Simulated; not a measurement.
# Single-point calculation, with input and output: C10H (part 1 of 2)

The run: single-point calculation of C10H (slab, 22 atoms in the cell). Method and program: DFT LDA, scalar-relativistic, plane waves, PAW, PAW set soft_1, no spin polarisation.

The structure derives from an entry of the Crystallography Open Database. Figures and captions count atoms from 1; the log counts them from 0 in places.

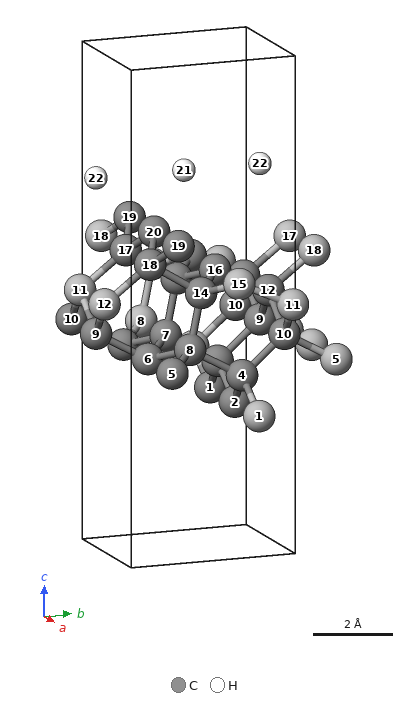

Fig. 1: The structure as given in the input (ball-and-stick view of the cell of the calculation, with the vacuum cut short, seen slightly off an axis; neighbours outside the cell are drawn fainter; atoms are numbered from 1 in the order of the input). An atom can appear more than once, as a periodic image.

Input file:
```yaml
crystal:
  lattice:
    - [4.9661349555, 0.0, 0.0]
    - [-1.2415337389, 4.6614480394, 0.0]
    - [0.0, 0.0, 22.4873200208]
  atoms:
    - { symbol: C, position: [0.1817011631, 0.7268046524, 0.1778780218] }
    - { symbol: C, position: [0.6817011631, 0.7268046524, 0.1778780218] }
    - { symbol: C, position: [0.4247049591, 0.6988198362, 0.2168212604] }
    - { symbol: C, position: [0.9247049591, 0.6988198362, 0.2168212604] }
    - { symbol: C, position: [0.0585721359, 0.2342885436, 0.2309619101] }
    - { symbol: C, position: [0.5585721359, 0.2342885436, 0.2309619101] }
    - { symbol: C, position: [0.3510370473, 0.4041481893, 0.2485812709] }
    - { symbol: C, position: [0.8510370473, 0.4041481893, 0.2485812709] }
    - { symbol: C, position: [0.4849042242, 0.9396168967, 0.2627219207] }
    - { symbol: C, position: [0.9849042242, 0.9396168967, 0.2627219207] }
    - { symbol: C, position: [0.2295604439, 0.918247904, 0.3048559204] }
    - { symbol: C, position: [0.7295604439, 0.918247904, 0.3048559204] }
    - { symbol: C, position: [0.3665782934, 0.4665673312, 0.313662673] }
    - { symbol: C, position: [0.8665782934, 0.4665673312, 0.313662673] }
    - { symbol: C, position: [0.153650458, 0.6146218997, 0.3309468968] }
    - { symbol: C, position: [0.653650458, 0.6146218997, 0.3309468968] }
    - { symbol: C, position: [0.2942801341, 0.1775207555, 0.3485673778] }
    - { symbol: C, position: [0.7942801341, 0.1775207555, 0.3485673778] }
    - { symbol: C, position: [0.0671363958, 0.2688337847, 0.3774269238] }
    - { symbol: C, position: [0.5671363958, 0.2688337847, 0.3774269238] }
    - { symbol: H, position: [0.430708265, 0.4915206912, 0.4401289265] }
    - { symbol: H, position: [0.430708265, 0.9548338491, 0.4401289265] }
basis:
  ecutwfc: 420
kpoints:
  mp_grid: { grid: [6, 6, 1] }
hamiltonian:
  xc: lda
  pseudopotentials: { kind: paw, paw: { folder: soft_1 } }
scf:
  occupations: { method: gaussian, width: 0.05 }
output:
  forces: true
  eigenvalues: true
  write_density: true
  write_potential: true
  elf: true
  volumetric_format: npy
efield:
  axis: 3
  dipole_correction: true
  ramp_width: 0.04
```

Hardware: 1 thread of Arm Neoverse V2, 24 GiB of memory available, shared host.

Run as:
```bash
dft run input.yaml --threads 1 --pin off --max-ram 3072MiB --backend cpu --events-out ev --progress --plain --runs-dir out
```

What the program printed:
```
Warning: [file] the record states the generating functional pbe (its physics header spells it `PBE`), which answers neither for hamiltonian.xc's functional nor for the lda family's — results may be inconsistent (PPs are generated against a specific XC)
Warning: [file] the record states the generating functional pbe (its physics header spells it `PBE`), which answers neither for hamiltonian.xc's functional nor for the lda family's — results may be inconsistent (PPs are generated against a specific XC)
Engine: dft, aarch64-unknown-linux-gnu
Pseudopotentials: kind: paw
Pseudopotential: C, paw, valence charge 4, recommended cutoff 420 eV (normal), [file]
Pseudopotential: H, paw, valence charge 1, recommended cutoff 420 eV (normal), [file]
Functional definition: SPW92
  exchange = slater_x
  correlation = pw_c
Crystal: 22 atoms, lattice volume = 520.568 Å³
Basis set: ecut = 420 eV, 10105 PW (Γ)
Bands: 63, of which v1, the nominal top of the filled ones, is band 41 counted from 1 (40 counted from 0)
Symmetry: 1 space group operations
Space group: P1 (ITA 1), of the structure as read, at distance tolerance 8.0e-5 Å
k-points: 20 of 36 (time reversal used)
Non-local potential: C, projectors of the file, l = 0: 2, l = 1: 2, l = 2: 1
Non-local potential: H, projectors of the file, l = 0: 2, l = 1: 1
PAW form: soft (Blöchl's): semilocal exchange-correlation on the pseudo side does not see the compensation charge
PAW frozen core: C, regenerated for the run's functional, and the local potential with it (the file was generated under x = pbe(κ = 0.804, μ = 0.2195149727645171), c = pbe(β = 0.06672455060314922))
PAW one-centre angular grid: C, 110 points (default); XC on 64 Gauss nodes
PAW one-centre angular grid: H, 110 points (default); XC on 64 Gauss nodes
Initial wavefunctions: pseudopotential atomic-orbital guess
Functional: x = slater, c = lda
SCF iter   1: F=—  HF=-4870.957215 eV  |F-HF|=—  |Δ(HF+E_count)|=         —  Δρ=7.14e-2  dr2=4.07e1  ethr=3.10e-3  p=-0.000 e·Å  D=-7.50e-7 V/Å  ΔV_dip=0.00 eV  dr2_dipole=6.58e0  V_vac-E_F(+/−)=8.00/8.00 eV  ⟨swp⟩=7.8  Hψ=6959  notcnv=0  defer=159
efield: sawtooth ramp at fractional position 0.7890 (placed from the atoms, in the widest stretch of the axis that holds none; the zero of the levels goes with the place), width 0.0400; the density the first Hamiltonian is built on has a dipole p = -0.000 e·Å; the dipole correction subtracts the counter field D = -7.50e-7 V/Å, which shifts the + side's vacuum level by +0.00 eV against the − side's; the planar-averaged density in the ramp window peaks in size at 1.4e-6 e/Å³
preconditioner: auto → LDOS  [insulator: Δε(μ)=0.081 eV  Ē_g=14.718 eV  σ=0.050 eV  W_gap=0.75  n_scr=76 (ndim 8)  ℏωp=14.7 eV  f_vac=0.641  D(μ)=0.69/eV (n_scr^D=2)  ε∞_Penn≈2.0  β→1.0]
SCF iter   2: F=—  HF=-4868.535425 eV  |F-HF|=—  |Δ(HF+E_count)|=    2.42e0  Δρ=5.06e-2  dr2=7.78e1  ethr=3.10e-3  p=0.655 e·Å  D=2.28e-1 V/Å  ΔV_dip=-5.12 eV  dr2_dipole=2.67e1  V_vac-E_F(+/−)=2.61/7.73 eV  ⟨swp⟩=6.5  Hψ=3220  notcnv=0  defer=290
SCF iter   3: F=—  HF=-4862.799493 eV  |F-HF|=—  |Δ(HF+E_count)|=    5.74e0  Δρ=9.17e-3  dr2=9.17e-1  ethr=3.10e-3  p=0.234 e·Å  D=8.12e-2 V/Å  ΔV_dip=-1.83 eV  dr2_dipole=2.21e-1  V_vac-E_F(+/−)=5.95/7.78 eV  ⟨swp⟩=4.1  Hψ=2647  notcnv=0  defer=300
SCF iter   4: F=—  HF=-4862.742270 eV  |F-HF|=—  |Δ(HF+E_count)|=   5.72e-2  Δρ=7.32e-3  dr2=2.57e-1  ethr=1.12e-3  p=0.182 e·Å  D=6.33e-2 V/Å  ΔV_dip=-1.42 eV  dr2_dipole=5.65e-4  V_vac-E_F(+/−)=6.07/7.50 eV  ⟨swp⟩=2.6  Hψ=2033  notcnv=0  defer=300
SCF iter   5: F=—  HF=-4862.697562 eV  |F-HF|=—  |Δ(HF+E_count)|=   4.47e-2  Δρ=2.06e-3  dr2=2.99e-2  ethr=3.14e-4  p=0.182 e·Å  D=6.34e-2 V/Å  ΔV_dip=-1.43 eV  dr2_dipole=3.62e-6  V_vac-E_F(+/−)=6.07/7.49 eV  ⟨swp⟩=2.4  Hψ=1409  notcnv=0  defer=300
SCF iter   6: F=—  HF=-4862.694683 eV  |F-HF|=—  |Δ(HF+E_count)|=   2.88e-3  Δρ=9.55e-4  dr2=8.27e-3  ethr=3.64e-5  p=0.180 e·Å  D=6.25e-2 V/Å  ΔV_dip=-1.40 eV  dr2_dipole=2.34e-4  V_vac-E_F(+/−)=6.04/7.44 eV  ⟨swp⟩=2.5  Hψ=1637  notcnv=0  defer=300
SCF iter   7: F=—  HF=-4862.693859 eV  |F-HF|=—  |Δ(HF+E_count)|=   8.25e-4  Δρ=4.73e-4  dr2=2.07e-3  ethr=1.01e-5  p=0.177 e·Å  D=6.15e-2 V/Å  ΔV_dip=-1.38 eV  dr2_dipole=2.05e-5  V_vac-E_F(+/−)=6.03/7.42 eV  ⟨swp⟩=1.6  Hψ=1143  notcnv=0  defer=300
SCF iter   8: F=—  HF=-4862.693754 eV  |F-HF|=—  |Δ(HF+E_count)|=   1.05e-4  Δρ=1.82e-4  dr2=3.18e-4  ethr=2.53e-6  p=0.176 e·Å  D=6.12e-2 V/Å  ΔV_dip=-1.38 eV  dr2_dipole=2.82e-6  V_vac-E_F(+/−)=6.03/7.41 eV  ⟨swp⟩=2.0  Hψ=1192  notcnv=0  defer=300
SCF iter   9: F=—  HF=-4862.693759 eV  |F-HF|=—  |Δ(HF+E_count)|=   4.65e-6  Δρ=6.84e-5  dr2=3.44e-5  ethr=3.88e-7  p=0.176 e·Å  D=6.11e-2 V/Å  ΔV_dip=-1.37 eV  dr2_dipole=1.34e-6  V_vac-E_F(+/−)=6.03/7.41 eV  ⟨swp⟩=2.4  Hψ=1623  notcnv=0  defer=300
SCF iter  10: F=—  HF=-4862.693876 eV  |F-HF|=—  |Δ(HF+E_count)|=   1.17e-4  Δρ=2.85e-5  dr2=6.54e-6  ethr=4.20e-8  p=0.176 e·Å  D=6.12e-2 V/Å  ΔV_dip=-1.38 eV  dr2_dipole=1.86e-8  V_vac-E_F(+/−)=6.03/7.41 eV  ⟨swp⟩=2.4  Hψ=1895  notcnv=0  defer=300
SCF iter  11: F=—  HF=-4862.693877 eV  |F-HF|=—  |Δ(HF+E_count)|=   1.64e-6  Δρ=1.32e-5  dr2=1.74e-6  ethr=7.97e-9  p=0.176 e·Å  D=6.12e-2 V/Å  ΔV_dip=-1.38 eV  dr2_dipole=1.66e-7  V_vac-E_F(+/−)=6.03/7.41 eV  ⟨swp⟩=1.9  Hψ=1290  notcnv=0  defer=300
SCF iter  12: F=—  HF=-4862.693878 eV  |F-HF|=—  |Δ(HF+E_count)|=   2.28e-7  Δρ=4.89e-6  dr2=1.44e-7  ethr=2.12e-9  p=0.176 e·Å  D=6.12e-2 V/Å  ΔV_dip=-1.38 eV  dr2_dipole=5.28e-9  V_vac-E_F(+/−)=6.03/7.41 eV  ⟨swp⟩=2.5  Hψ=1635  notcnv=0  defer=300
SCF iter  13: F=-4862.693878 eV  HF=-4862.693878 eV  |F-HF|=2.07e-9  |Δ(HF+E_count)|=   1.14e-7  Δρ=2.53e-6  dr2=3.24e-8  ethr=1.22e-10  p=0.176 e·Å  D=6.12e-2 V/Å  ΔV_dip=-1.38 eV  dr2_dipole=1.14e-9  V_vac-E_F(+/−)=6.03/7.41 eV  ⟨swp⟩=37.5  Hψ=16491  notcnv=0
SCF 1 converged in 13 iterations: F = -4862.693878 eV  dr2 = 3.24e-8
  greatest PAW one-centre occupation: 0.698 electrons in one spin orbital (limit 2), on the C atom at site 0 (counted from 0), in its partial waves of l = 0
```

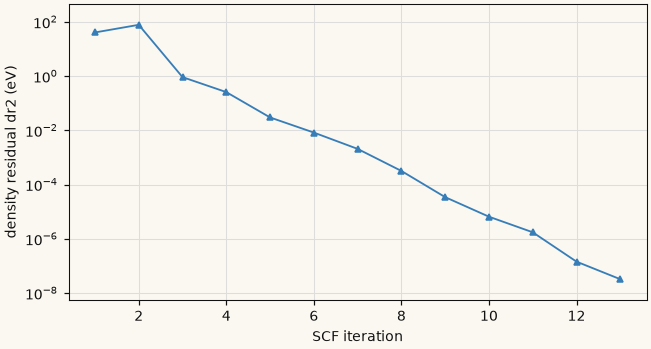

Fig. 2: Convergence of the self-consistent field: density residual dr2 against the SCF iteration. The residual falls almost steadily, with no more than small rises.

```
WARN: The output density's exchange-correlation potential varies sharply where the density is thin. Do not read a vacuum level from v_tot or v_xc, or from such a field of the output density. On a cell that repeats whose density bears no net charge and no dipole along the vacuum's axis use v_es (v_loc + v_h of the components); under efield.dipole_correction with no amplitude use v_es + v_field, which holds any external_charges[].barrier, or the levels of the report's work_function block, which leave it out; under a non-zero efield.amplitude the vacuum is tilted and has no level; on a cell that repeats and bears such a dipole with no correction it is tilted too, and efield.dipole_correction with no amplitude gives each side of its ramp a level where efield: is served; in a cell that repeats whose density bears a net charge (total_charge, or a fill off its count) it is curved and has none; of a slab under crystal.periodic whose density bears no net charge use v_es, which has a level on each side, short of where the two are joined; of another it falls or rises all the way out and has none; of a slab beside external_charges read slab_vacuum_level instead, which it has where they leave it neutral. The grid or the basis barely resolves most such structure, and the values can differ between equally converged runs; as a rule a tighter scf.convergence.dr2_threshold does not remove it. Where the density itself ripples (under the LDA too) a higher basis.ecutwfc lessens it. The files hold the spikes' plane waves up to the density's cutoff. Files: v_tot_of_output_density and the like, and their columns of v_z.tsv (output.write_potential); v_xc_of_output_density and the like, and their columns of v_comp_z.tsv (output.write_potential_components). Measured: with its Gaussian average of σ = 0.25 Å subtracted twice, the exchange-correlation potential is over 0.1 eV at 280 of the grid points where the equally averaged density (valence and model cores) is under 1e-3 e/Å³, and 0.392 eV at the most among them, at an averaged density of 4.2e-5 e/Å³. The input density's (outcome.potential() and, of a run that writes arrays, v_tot and v_xc) is over 0.1 eV, so measured, at 290 points of its own thin density, 0.390 eV at the most. See output.write_potential in the manual, Limitations
SCF converged after 13 iterations
Free energy (F): -4862.693878 eV
Harris-Foulkes:  -4862.693878 eV  (|F-HF|=2.07e-9)
Internal energy: -4862.685999 eV  (E = F + TS)
E sigma→0 (E₀):  -4862.689939 eV
Entropy (-TS):   -0.007878 eV (-0.358 meV/atom)
Fermi energy:    -2.129007 eV
Dipole field:    D = 0.061179 V/Å  (p = 0.176003 e·Å, saw-weighted, corrected)
Work function:   Φ+ = 6.0323 eV   Φ− = 7.4080 eV
Levels:          The Fermi level and band energies are counted from a zero that moves with the ramp; work functions are not
```
